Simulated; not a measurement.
## Nudged elastic band, with input and output: Al$_{3}$Cd$_{2}$S$_{8}$ (part 1 of 3)

The run: nudged elastic band of Al$_{3}$Cd$_{2}$S$_{8}$ (defect cell, 13 atoms in the cell). Method and program: DFT with PBE, PAW plane waves, no spin polarisation.

The structure derives from an entry of the Crystallography Open Database.

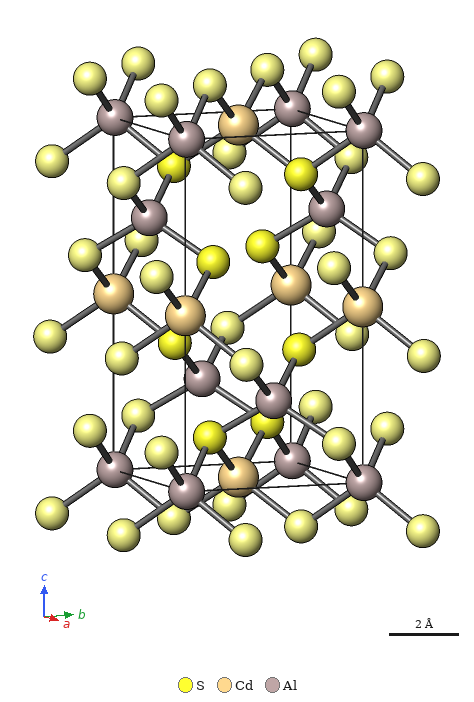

**Figure 1.** The input geometry (ball-and-stick view of the reduced cell, seen slightly off an axis; neighbours outside the cell are drawn fainter). Near neighbours in the crystal (not all of them lie inside the picture): S has 1 Al at 2.32 to 2.41 Å and 1 Cd at 2.37 to 2.43 Å; S has 2 Al at 2.28 to 2.39 Å and 1 Cd at 2.40 to 2.47 Å; Cd has 4 S at 2.37 to 2.47 Å; Al has 4 S at 2.28 to 2.41 Å.

The input
```yaml
crystal:
  lattice:
    - [0.0, 5.55386, 0.0]
    - [5.55386, 0.0, 0.0]
    - [5.55386, 5.55386, -10.301192]
  atoms:
    - { symbol: S, position: [0.37577708, 0.38738062, 0.36987087] }
    - { symbol: S, position: [0.62235825, 0.10069196, 0.13170456] }
    - { symbol: S, position: [0.88518188, 0.88575088, 0.36879499] }
    - { symbol: S, position: [0.11960637, 0.62692557, 0.13201871] }
    - { symbol: Cd, position: [0.50080429, 0.50070367, -0.00232456] }
    - { symbol: Al, position: [0.75990197, 0.2532789, 0.24536564] }
    - { symbol: Al, position: [-0.00316131, -0.00737058, 0.00030283] }
    - { symbol: S, position: [0.37097043, 0.382367, 0.86763581] }
    - { symbol: S, position: [0.62287075, 0.1099067, 0.62977749] }
    - { symbol: S, position: [0.89065772, 0.88452369, 0.87123307] }
    - { symbol: S, position: [0.12148618, 0.62918951, 0.63133341] }
    - { symbol: Cd, position: [0.50311532, 0.49874095, 0.49927096] }
    - { symbol: Al, position: [0.75242348, 0.25363319, 0.74676459] }
kpoints:
  mp_grid: { grid: [3, 3, 2] }
magnetization:
  spin_polarized: false
scf:
  occupations: { method: fermi_dirac, width: 0.05 }
hamiltonian:
  pseudopotentials: { kind: paw }
  xc: pbe
basis:
  ecutwfc: 420
neb:
  images: 3
  relax_end_points: true
  climbing: true
  f_tol: 0.1
  max_iterations: 40
  order_check: false
  final_atoms:
    - { symbol: S, position: [0.37577708, 0.38738062, 0.36987087] }
    - { symbol: S, position: [0.62235825, 0.10069196, 0.13170456] }
    - { symbol: S, position: [0.88518188, 0.88575088, 0.36879499] }
    - { symbol: S, position: [0.11960637, 0.62692557, 0.13201871] }
    - { symbol: Cd, position: [0.50080429, 0.50070367, -0.00232456] }
    - { symbol: Al, position: [0.75990197, 0.2532789, 0.24536564] }
    - { symbol: Al, position: [-0.00316131, -0.00737058, 0.00030283] }
    - { symbol: S, position: [0.37097043, 0.382367, 0.86763581] }
    - { symbol: S, position: [0.62287075, 0.1099067, 0.62977749] }
    - { symbol: S, position: [0.89065772, 0.88452369, 0.87123307] }
    - { symbol: S, position: [0.12148618, 0.62918951, 0.63133341] }
    - { symbol: Cd, position: [0.50311532, 0.49874095, 0.49927096] }
    - { symbol: Al, position: [1.00228587, 0.99929827, 0.49889008] }
```

Run on 4 threads of Arm Neoverse V1, 24 GiB of memory available, shared host.

Launch command:
```bash
dft run input.yaml --threads 4 --pin off --max-ram 8192MiB --backend cpu --events-out ev --progress --plain --runs-dir out
```

Output
```
Warning: neb: disabling space-group detection — the band's intermediate images generally break the endpoint symmetry, so no spatial operation reduces the k-mesh or symmetrises the density, except that a semilocal band can use its path's symmetry ahead of convergence; time reversal is kept, so that k and −k are solved as one point where they differ and the mesh holds both, and exact exchange and, on two spinor components, a DFT+U term hold to it where the run has them: on two components no moment then forms, and a state that bears one, which a typed moment (crystal.atoms[].spin; refused beside efield: under a hybrid functional) reaches, can lie lower, under hf by electronvolts; crystal.symmetry.detect: false (a key that needs symmetry detection or time reversal refuses this as the deck is read) with time_reversal: false beside it drops time reversal too
Engine: dft, aarch64-unknown-linux-gnu
Pseudopotentials: kind: paw
Pseudopotential: S, paw, valence charge 6, recommended cutoff 420 eV (normal), S.paw
Pseudopotential: Cd, paw, valence charge 20, recommended cutoff 420 eV (normal), Cd.paw
Pseudopotential: Al, paw, valence charge 3, recommended cutoff 420 eV (normal), Al.paw
Functional definition: PBE
  parameter kappa = 0.804
  parameter beta = 0.06672455060314922
  exchange = pbe_x(kappa = kappa, mu = beta*pi^2/3)
  correlation = pbe_c(beta = beta)
parallel-image band execution: 3 concurrent image workers
NEB image 0
Crystal: 13 atoms, lattice volume = 317.744 Å³
Basis set: ecut = 420 eV, 6215 PW (Γ), exchange–correlation on 80×80×180 points (8 copies of the dense FFT grid, shifted against one another)
Bands: 62, of which v1, the nominal top of the filled ones, is band 49 counted from 1 (48 counted from 0)
Symmetry: 1 space group operations
k-points: 10 of 18 (time reversal used)
Non-local potential: S, projectors of the file, l = 0: 2, l = 1: 2, l = 2: 2
Non-local potential: Cd, projectors of the file, l = 0: 3, l = 1: 2, l = 2: 2, l = 3: 1
Non-local potential: Al, projectors of the file, l = 0: 2, l = 1: 2, l = 2: 1
PAW form: soft (Blöchl's): semilocal exchange-correlation on the pseudo side does not see the compensation charge
PAW one-centre angular grid: S, 110 points (default); XC on 64 Gauss nodes
PAW one-centre angular grid: Cd, 590 points (default); XC on 64 Gauss nodes
PAW one-centre angular grid: Al, 110 points (default); XC on 64 Gauss nodes
Initial density: superposition of atomic densities (neutral atoms: chi_scale 0, normalization atom), corrected by the library's trained network
Initial wavefunctions: pseudopotential atomic-orbital guess
Functional: x = pbe(κ = 0.804, μ = 0.2195149727645171), c = pbe(β = 0.06672455060314922)
SCF iter   1: F=—  HF=-25343.989557 eV  |F-HF|=—  |Δ(HF+E_count)|=         —  Δρ=1.93e-3  dr2=1.40e-2  ethr=1.77e-3  ⟨swp⟩=6.0  Hψ=2485  notcnv=0  defer=44
preconditioner: auto → Kerker (q_TF=auto, 2.239 Å⁻¹)  [metal: Δε(μ)=0.010 eV  Ē_g=9.852 eV  σ=0.050 eV  W_gap=0.05  n_scr=54 (ndim 8)  ℏωp=18.7 eV  f_vac=0.009  D(μ)=15.72/eV (n_scr^D=148)]
SCF iter   2: F=—  HF=-25343.992855 eV  |F-HF|=—  |Δ(HF+E_count)|=   3.30e-3  Δρ=1.00e-3  dr2=4.19e-3  ethr=1.44e-5  ⟨swp⟩=2.6  Hψ=1116  notcnv=0  defer=60
SCF iter   3: F=—  HF=-25343.992827 eV  |F-HF|=—  |Δ(HF+E_count)|=   2.79e-5  Δρ=2.36e-4  dr2=4.41e-4  ethr=4.32e-6  ⟨swp⟩=2.1  Hψ=904  notcnv=0  defer=60
SCF iter   4: F=—  HF=-25343.992834 eV  |F-HF|=—  |Δ(HF+E_count)|=   7.01e-6  Δρ=1.08e-4  dr2=1.05e-4  ethr=4.55e-7  ⟨swp⟩=2.8  Hψ=1037  notcnv=0  defer=60
SCF iter   5: F=—  HF=-25343.992848 eV  |F-HF|=—  |Δ(HF+E_count)|=   1.39e-5  Δρ=4.63e-5  dr2=1.96e-5  ethr=1.09e-7  ⟨swp⟩=2.0  Hψ=739  notcnv=0  defer=60
SCF iter   6: F=—  HF=-25343.992827 eV  |F-HF|=—  |Δ(HF+E_count)|=   2.09e-5  Δρ=2.17e-5  dr2=5.00e-6  ethr=2.02e-8  ⟨swp⟩=2.9  Hψ=1210  notcnv=0  defer=60
SCF iter   7: F=—  HF=-25343.992828 eV  |F-HF|=—  |Δ(HF+E_count)|=   7.25e-7  Δρ=8.18e-6  dr2=9.99e-7  ethr=5.15e-9  ⟨swp⟩=2.0  Hψ=860  notcnv=0  defer=60
SCF iter   8: F=—  HF=-25343.992828 eV  |F-HF|=—  |Δ(HF+E_count)|=   2.47e-9  Δρ=3.58e-6  dr2=2.56e-7  ethr=1.03e-9  ⟨swp⟩=2.0  Hψ=867  notcnv=0  defer=60
SCF iter   9: F=-25343.992828 eV  HF=-25343.992828 eV  |F-HF|=2.24e-8  |Δ(HF+E_count)|=  6.40e-10  Δρ=1.59e-6  dr2=4.85e-8  ethr=1.03e-10  ⟨swp⟩=4.0  Hψ=1793  notcnv=0
SCF 1 converged in 9 iterations: F = -25343.992828 eV  dr2 = 4.85e-8
  greatest PAW one-centre occupation: 1.000 electrons in one spin orbital (limit 2), on the Cd atom at site 11 (counted from 0), in its partial waves of l = 0
NSCF: frozen V_eff on 10 k-points
NEB image 4
SCF iter   1: F=—  HF=-25343.863552 eV  |F-HF|=—  |Δ(HF+E_count)|=         —  Δρ=2.18e-3  dr2=4.95e-2  ethr=1.77e-3  ⟨swp⟩=6.1  Hψ=2509  notcnv=0  defer=41
preconditioner: auto → Kerker (q_TF=auto, 2.239 Å⁻¹)  [metal: Δε(μ)=0.002 eV  Ē_g=9.899 eV  σ=0.050 eV  W_gap=0.01  n_scr=54 (ndim 8)  ℏωp=18.7 eV  f_vac=0.006  D(μ)=13.50/eV (n_scr^D=116)]
SCF iter   2: F=—  HF=-25343.865055 eV  |F-HF|=—  |Δ(HF+E_count)|=   1.50e-3  Δρ=1.24e-3  dr2=2.17e-2  ethr=5.11e-5  ⟨swp⟩=1.9  Hψ=1047  notcnv=0  defer=54
SCF iter   3: F=—  HF=-25343.863057 eV  |F-HF|=—  |Δ(HF+E_count)|=   2.00e-3  Δρ=3.96e-4  dr2=4.15e-3  ethr=2.23e-5  ⟨swp⟩=1.3  Hψ=640  notcnv=0  defer=54
SCF iter   4: F=—  HF=-25343.862560 eV  |F-HF|=—  |Δ(HF+E_count)|=   4.97e-4  Δρ=2.08e-4  dr2=1.20e-3  ethr=4.28e-6  ⟨swp⟩=1.0  Hψ=565  notcnv=0  defer=54
SCF iter   5: F=—  HF=-25343.862431 eV  |F-HF|=—  |Δ(HF+E_count)|=   1.29e-4  Δρ=1.40e-4  dr2=9.21e-5  ethr=1.24e-6  ⟨swp⟩=2.5  Hψ=788  notcnv=0  defer=54
SCF iter   6: F=—  HF=-25343.862394 eV  |F-HF|=—  |Δ(HF+E_count)|=   3.70e-5  Δρ=5.48e-5  dr2=2.39e-5  ethr=9.49e-8  ⟨swp⟩=2.7  Hψ=1185  notcnv=0  defer=54
SCF iter   7: F=—  HF=-25343.862399 eV  |F-HF|=—  |Δ(HF+E_count)|=   5.77e-6  Δρ=2.17e-5  dr2=4.16e-6  ethr=2.46e-8  ⟨swp⟩=2.6  Hψ=983  notcnv=0  defer=54
SCF iter   8: F=—  HF=-25343.862400 eV  |F-HF|=—  |Δ(HF+E_count)|=   7.00e-7  Δρ=9.06e-6  dr2=5.51e-7  ethr=4.29e-9  ⟨swp⟩=2.0  Hψ=743  notcnv=0  defer=54
SCF iter   9: F=-25343.862400 eV  HF=-25343.862400 eV  |F-HF|=6.68e-9  |Δ(HF+E_count)|=   1.35e-7  Δρ=3.37e-6  dr2=7.29e-8  ethr=1.03e-10  ⟨swp⟩=3.0  Hψ=2152  notcnv=0
SCF 2 converged in 9 iterations: F = -25343.862400 eV  dr2 = 7.29e-8
[... from here on the iterations of each SCF are left out, up to the last one ...]
NSCF: frozen V_eff on 10 k-points
NEB end point (image 0): max|allowed force component| = 1.479e0 eV/Å (the criterion of neb.relax_end_points is 2.000e-2)
NEB end point (image 4): max|allowed force component| = 1.874e0 eV/Å (the criterion of neb.relax_end_points is 2.000e-2)
NEB image 0, for its relaxation
Initial density: handed on by an earlier stage of this run
Initial wavefunctions: those handed on with the density
preconditioner: auto → Kerker (q_TF=auto, 2.239 Å⁻¹)  [metal: Δε(μ)=0.017 eV  Ē_g=9.850 eV  σ=0.050 eV  W_gap=0.08  n_scr=54 (ndim 8)  ℏωp=18.7 eV  f_vac=0.008  D(μ)=15.72/eV (n_scr^D=148)]
SCF 3 converged in 6 iterations: F = -25343.992828 eV  dr2 = 8.64e-11
NEB image 0, for its relaxation
preconditioner: auto → Kerker (q_TF=auto, 2.239 Å⁻¹)  [metal: Δε(μ)=0.027 eV  Ē_g=9.799 eV  σ=0.050 eV  W_gap=0.13  n_scr=54 (ndim 8)  ℏωp=18.7 eV  f_vac=0.007  D(μ)=15.68/eV (n_scr^D=148)]
SCF 4 converged in 10 iterations: F = -25344.782034 eV  dr2 = 7.05e-8
NEB image 0, for its relaxation
preconditioner: auto → Kerker (q_TF=auto, 2.239 Å⁻¹)  [metal: Δε(μ)=0.033 eV  Ē_g=9.844 eV  σ=0.050 eV  W_gap=0.16  n_scr=54 (ndim 8)  ℏωp=18.7 eV  f_vac=0.009  D(μ)=15.03/eV (n_scr^D=148)]
SCF 5 converged in 9 iterations: F = -25344.847501 eV  dr2 = 7.48e-8
NEB image 0, for its relaxation
preconditioner: auto → Kerker (q_TF=auto, 2.239 Å⁻¹)  [metal: Δε(μ)=0.017 eV  Ē_g=9.837 eV  σ=0.050 eV  W_gap=0.09  n_scr=54 (ndim 8)  ℏωp=18.7 eV  f_vac=0.009  D(μ)=15.35/eV (n_scr^D=148)]
SCF 6 converged in 8 iterations: F = -25344.848374 eV  dr2 = 6.94e-8
NEB image 0, for its relaxation
preconditioner: auto → Kerker (q_TF=auto, 2.239 Å⁻¹)  [metal: Δε(μ)=0.031 eV  Ē_g=9.861 eV  σ=0.050 eV  W_gap=0.15  n_scr=54 (ndim 8)  ℏωp=18.7 eV  f_vac=0.009  D(μ)=15.29/eV (n_scr^D=148)]
SCF 7 converged in 8 iterations: F = -25344.848846 eV  dr2 = 1.83e-8
NEB image 0
preconditioner: auto → Kerker (q_TF=auto, 2.239 Å⁻¹)  [metal: Δε(μ)=0.025 eV  Ē_g=9.861 eV  σ=0.050 eV  W_gap=0.12  n_scr=54 (ndim 8)  ℏωp=18.7 eV  f_vac=0.009  D(μ)=15.32/eV (n_scr^D=148)]
SCF 8 converged in 6 iterations: F = -25344.848846 eV  dr2 = 4.52e-11
NSCF: frozen V_eff on 10 k-points
NEB end point (image 0): relaxed in 41 SCF iterations, 0.856018 eV lower, largest move of an atom 0.240 Å; not tested for a saddle point
NEB image 4, for its relaxation
preconditioner: auto → Kerker (q_TF=auto, 2.239 Å⁻¹)  [metal: Δε(μ)=0.007 eV  Ē_g=9.861 eV  σ=0.050 eV  W_gap=0.04  n_scr=54 (ndim 8)  ℏωp=18.7 eV  f_vac=0.005  D(μ)=13.37/eV (n_scr^D=116)]
SCF 9 converged in 6 iterations: F = -25343.862400 eV  dr2 = 7.96e-11
NEB image 4, for its relaxation
preconditioner: auto → Kerker (q_TF=auto, 2.239 Å⁻¹)  [metal: Δε(μ)=0.066 eV  Ē_g=9.825 eV  σ=0.050 eV  W_gap=0.32  n_scr=54 (ndim 8)  ℏωp=18.7 eV  f_vac=0.004  D(μ)=14.08/eV (n_scr^D=132)]
SCF 10 converged in 10 iterations: F = -25344.691124 eV  dr2 = 2.01e-8
NEB image 4, for its relaxation
preconditioner: auto → Kerker (q_TF=auto, 2.239 Å⁻¹)  [metal: Δε(μ)=0.015 eV  Ē_g=9.885 eV  σ=0.050 eV  W_gap=0.07  n_scr=54 (ndim 8)  ℏωp=18.7 eV  f_vac=0.004  D(μ)=15.10/eV (n_scr^D=148)]
SCF 11 converged in 10 iterations: F = -25344.796051 eV  dr2 = 1.70e-8
NEB image 4, for its relaxation
preconditioner: auto → LDOS  [metal: Δε(μ)=0.053 eV  Ē_g=9.973 eV  σ=0.050 eV  W_gap=0.25  n_scr=54 (ndim 8)  ℏωp=18.7 eV  f_vac=0.013  D(μ)=8.81/eV (n_scr^D=54)  β→1.0]
SCF 12 converged in 11 iterations: F = -25344.927922 eV  dr2 = 3.47e-8
NEB image 4, for its relaxation
preconditioner: auto → LDOS  [metal: Δε(μ)=0.064 eV  Ē_g=9.999 eV  σ=0.050 eV  W_gap=0.31  n_scr=54 (ndim 8)  ℏωp=18.7 eV  f_vac=0.024  D(μ)=7.91/eV (n_scr^D=46)  β→1.0]
SCF 13 converged in 11 iterations: F = -25345.157984 eV  dr2 = 7.52e-8
NEB image 4, for its relaxation
preconditioner: auto → LDOS  [metal: Δε(μ)=0.065 eV  Ē_g=10.033 eV  σ=0.050 eV  W_gap=0.30  n_scr=54 (ndim 8)  ℏωp=18.7 eV  f_vac=0.033  D(μ)=7.46/eV (n_scr^D=46)  β→1.0]
SCF 14 converged in 10 iterations: F = -25345.533373 eV  dr2 = 3.94e-8
NEB image 4, for its relaxation
preconditioner: auto → LDOS  [metal: Δε(μ)=0.087 eV  Ē_g=10.017 eV  σ=0.050 eV  W_gap=0.37  n_scr=54 (ndim 8)  ℏωp=18.7 eV  f_vac=0.043  D(μ)=5.82/eV (n_scr^D=36)  β→1.0]
SCF 15 converged in 10 iterations: F = -25345.859298 eV  dr2 = 1.73e-8
NEB image 4, for its relaxation
preconditioner: auto → LDOS  [metal: Δε(μ)=0.020 eV  Ē_g=9.984 eV  σ=0.050 eV  W_gap=0.10  n_scr=54 (ndim 8)  ℏωp=18.7 eV  f_vac=0.038  D(μ)=5.26/eV (n_scr^D=36)  β→1.0]
SCF 16 converged in 10 iterations: F = -25345.976478 eV  dr2 = 3.08e-8
NEB image 4, for its relaxation
preconditioner: auto → LDOS  [metal: Δε(μ)=0.021 eV  Ē_g=9.953 eV  σ=0.050 eV  W_gap=0.10  n_scr=54 (ndim 8)  ℏωp=18.7 eV  f_vac=0.034  D(μ)=6.23/eV (n_scr^D=38)  β→1.0]
SCF 17 converged in 11 iterations: F = -25346.065851 eV  dr2 = 4.19e-8
NEB image 4, for its relaxation
preconditioner: auto → LDOS  [metal: Δε(μ)=0.023 eV  Ē_g=9.906 eV  σ=0.050 eV  W_gap=0.11  n_scr=54 (ndim 8)  ℏωp=18.7 eV  f_vac=0.034  D(μ)=6.95/eV (n_scr^D=38)  β→1.0]
SCF 18 converged in 11 iterations: F = -25346.078038 eV  dr2 = 3.51e-8
NEB image 4, for its relaxation
preconditioner: auto → LDOS  [metal: Δε(μ)=0.025 eV  Ē_g=9.933 eV  σ=0.050 eV  W_gap=0.12  n_scr=54 (ndim 8)  ℏωp=18.7 eV  f_vac=0.034  D(μ)=6.88/eV (n_scr^D=38)  β→1.0]
SCF 19 converged in 10 iterations: F = -25346.095276 eV  dr2 = 3.46e-8
NEB image 4, for its relaxation
preconditioner: auto → LDOS  [metal: Δε(μ)=0.025 eV  Ē_g=9.928 eV  σ=0.050 eV  W_gap=0.13  n_scr=54 (ndim 8)  ℏωp=18.7 eV  f_vac=0.033  D(μ)=6.86/eV (n_scr^D=38)  β→1.0]
SCF 20 converged in 8 iterations: F = -25346.095883 eV  dr2 = 8.40e-8
NEB image 4, for its relaxation
preconditioner: auto → LDOS  [metal: Δε(μ)=0.025 eV  Ē_g=9.928 eV  σ=0.050 eV  W_gap=0.13  n_scr=54 (ndim 8)  ℏωp=18.7 eV  f_vac=0.033  D(μ)=6.88/eV (n_scr^D=38)  β→1.0]
SCF 21 converged in 7 iterations: F = -25346.096168 eV  dr2 = 5.41e-8
NEB image 4
SCF 22 converged in 2 iterations: F = -25346.096168 eV  dr2 = 4.01e-8
NSCF: frozen V_eff on 10 k-points
NEB end point (image 4): relaxed in 125 SCF iterations, 2.233768 eV lower, largest move of an atom 0.941 Å; not tested for a saddle point
NEB image 1
preconditioner: auto → LDOS  [metal: Δε(μ)=0.009 eV  Ē_g=9.790 eV  σ=0.050 eV  W_gap=0.04  n_scr=54 (ndim 8)  ℏωp=18.7 eV  f_vac=0.013  D(μ)=13.29/eV (n_scr^D=116)  β→1.0]
SCF 23 converged in 9 iterations: F = -25339.708817 eV  dr2 = 2.06e-8
NEB image 2
preconditioner: auto → LDOS  [metal: Δε(μ)=0.012 eV  Ē_g=9.743 eV  σ=0.050 eV  W_gap=0.06  n_scr=54 (ndim 8)  ℏωp=18.7 eV  f_vac=0.019  D(μ)=10.86/eV (n_scr^D=76)  β→1.0]
SCF 24 converged in 10 iterations: F = -25329.914835 eV  dr2 = 8.80e-8
NEB image 3
preconditioner: auto → LDOS  [metal: Δε(μ)=0.012 eV  Ē_g=9.825 eV  σ=0.050 eV  W_gap=0.06  n_scr=54 (ndim 8)  ℏωp=18.7 eV  f_vac=0.023  D(μ)=8.14/eV (n_scr^D=54)  β→1.0]
SCF 25 converged in 11 iterations: F = -25340.836334 eV  dr2 = 6.34e-8
NEB iter   1: max|band force component| = 5.608e1 eV/Å  barrier→ = 14.9340 eV  barrier← = 16.1813 eV  Δτ_max = 0.2000 Å  (56 SCF iters)
NEB image 1
preconditioner: auto → LDOS  [metal: Δε(μ)=0.021 eV  Ē_g=9.853 eV  σ=0.050 eV  W_gap=0.10  n_scr=54 (ndim 8)  ℏωp=18.7 eV  f_vac=0.016  D(μ)=12.20/eV (n_scr^D=108)  β→1.0]
SCF 26 converged in 11 iterations: F = -25343.273987 eV  dr2 = 3.21e-8
NEB image 2
preconditioner: auto → LDOS  [metal: Δε(μ)=0.026 eV  Ē_g=9.692 eV  σ=0.050 eV  W_gap=0.13  n_scr=54 (ndim 8)  ℏωp=18.7 eV  f_vac=0.023  D(μ)=10.68/eV (n_scr^D=76)  β→1.0]
SCF 27 converged in 12 iterations: F = -25338.215409 eV  dr2 = 8.93e-8
NEB image 3
preconditioner: auto → LDOS  [metal: Δε(μ)=0.070 eV  Ē_g=9.840 eV  σ=0.050 eV  W_gap=0.31  n_scr=54 (ndim 8)  ℏωp=18.7 eV  f_vac=0.026  D(μ)=6.79/eV (n_scr^D=38)  β→1.0]
SCF 28 converged in 12 iterations: F = -25344.191912 eV  dr2 = 1.40e-8
NEB iter   2: max|band force component| = 2.504e1 eV/Å  barrier→ = 6.6334 eV  barrier← = 7.8808 eV  Δτ_max = 0.2000 Å  (35 SCF iters)
[... from here on the SCF iterations and repeated set-up lines of each step are left out, up to the last step ...]
NEB image 1
SCF 29 converged in 10 iterations: F = -25343.731937 eV  dr2 = 6.62e-8
NEB image 2
SCF 30 converged in 12 iterations: F = -25341.260364 eV  dr2 = 2.55e-8
NEB image 3
SCF 31 converged in 11 iterations: F = -25344.695859 eV  dr2 = 2.80e-8
NEB iter   3: max|band force component| = 1.236e1 eV/Å  barrier→ = 3.5885 eV  barrier← = 4.8358 eV  Δτ_max = 0.1929 Å  (33 SCF iters)
NEB image 1
SCF 32 converged in 10 iterations: F = -25343.888570 eV  dr2 = 5.30e-8
NEB image 2
SCF 33 converged in 11 iterations: F = -25342.685491 eV  dr2 = 2.36e-8
NEB image 3
SCF 34 converged in 12 iterations: F = -25344.938694 eV  dr2 = 3.85e-8
NEB iter   4: max|band force component| = 5.258e0 eV/Å  barrier→ = 2.1634 eV  barrier← = 3.4107 eV  Δτ_max = 0.2000 Å  (33 SCF iters)
NEB image 1
SCF 35 converged in 11 iterations: F = -25344.160953 eV  dr2 = 6.74e-8
NEB image 2
SCF 36 converged in 12 iterations: F = -25343.316085 eV  dr2 = 7.45e-8
NEB image 3
SCF 37 converged in 12 iterations: F = -25344.989119 eV  dr2 = 9.47e-8
NEB iter   5: max|band force component| = 2.269e0 eV/Å  barrier→ = 1.5328 eV  barrier← = 2.7801 eV  Δτ_max = 0.1998 Å  (35 SCF iters)
NEB image 1
SCF 38 converged in 12 iterations: F = -25344.330450 eV  dr2 = 5.19e-8
NEB image 2
SCF 39 converged in 11 iterations: F = -25343.716837 eV  dr2 = 9.93e-8
NEB image 3
SCF 40 converged in 13 iterations: F = -25345.029188 eV  dr2 = 1.67e-8
NEB iter   6: max|band force component| = 8.273e-1 eV/Å  barrier→ = 1.1320 eV  barrier← = 2.3793 eV  Δτ_max = 0.2000 Å  (36 SCF iters)
NEB image 1
SCF 41 converged in 13 iterations: F = -25344.501019 eV  dr2 = 2.85e-8
NEB image 2
SCF 42 converged in 14 iterations: F = -25344.106161 eV  dr2 = 4.64e-8
NEB image 3
SCF 43 converged in 12 iterations: F = -25344.970343 eV  dr2 = 8.76e-8
NEB iter   7: max|band force component| = 6.692e-1 eV/Å  barrier→ = 0.7427 eV  barrier← = 1.9900 eV  Δτ_max = 0.2000 Å  (39 SCF iters)
NEB image 1
SCF 44 converged in 15 iterations: F = -25344.862576 eV  dr2 = 2.08e-8
NEB image 2
SCF 45 converged in 13 iterations: F = -25344.319782 eV  dr2 = 2.10e-8
NEB image 3
SCF 46 converged in 13 iterations: F = -25344.867243 eV  dr2 = 2.57e-8
```

The run behind this (13 atoms in its input) took 9.2 min on 4 threads of Arm Neoverse V1. The machine was shared with other jobs. The program was a development build.
